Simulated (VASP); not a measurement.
# The crystal structure of Bi

Bismuth (Bi), trigonal, space group R3̄m (No. 166), with a = 4.531 Å and c = 11.547 Å. Cell and atoms were relaxed with PBEsol in VASP.

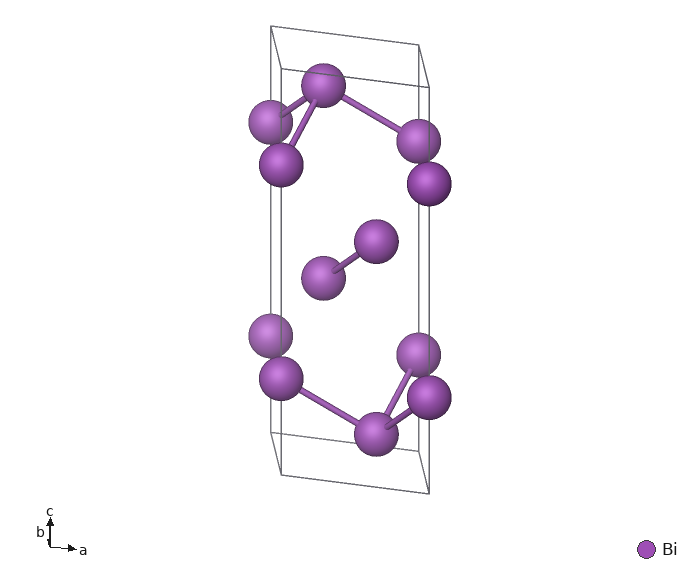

The frame is the conventional cell.

Around each Bi lie three Bi, 3.08 Å away. Three more follow at 3.43 Å.

The conventional cell holds 6 formula units in 205.3 Å³, which makes a density of 10.14 g/cm³. The relaxed cell's volume is 2.4 % smaller than the measured one.

Measured cost: 4.3 min on 2 MPI ranks of AMD EPYC 7R43 (Zen 3), shared host (VASP, cell relaxation, PBEsol, Bi, 2 atoms, k-mesh 7×7×7, cutoff 520 eV).
